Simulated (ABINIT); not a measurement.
# Electron bands of RbBr

RbBr, cubic, space group Pm3̄m (No. 221); a = 4.126 Å. The bands below were calculated in ABINIT with the LDA functional (a plane-wave cutoff of 490 eV). Dots are the computed points. Zero is the top of the valence band.

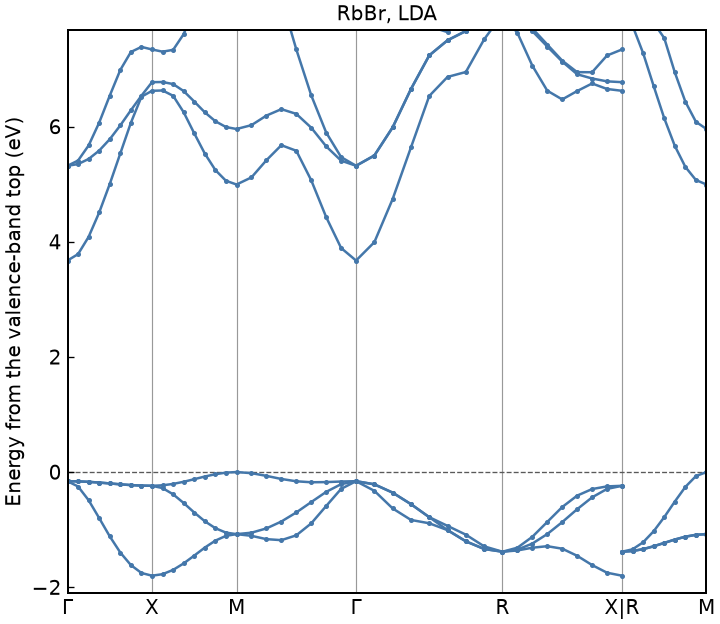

**Where on the path is the highest filled state?** At M.

**Where is the bottom of the conduction band?** At Γ.

**Is the gap on this path direct, and how large is it?** Indirect, 3.67 eV; the smallest vertical gap is 3.83 eV.

LDA as a rule gives too small a gap, so the measured one is probably larger. The run leaves out spin–orbit coupling, which splits some of these bands by up to a few tenths of an eV. This is not the usual form of RbBr, which has the space group Fm3̄m.

Measured cost of this study's runs, whether or not they are used above (ABINIT, LDA, RbBr, 2 atoms, cutoff 18 Ha), all on 1 thread of Arm Neoverse V2, shared host:

| run | k-mesh | wall time |
| --- | --- | --- |
| SCF | 6×6×6 | 8.6 s |
| bands | – | 13 s |

Each time is that of one step. Some steps read the files of earlier runs, which need not all be listed here.
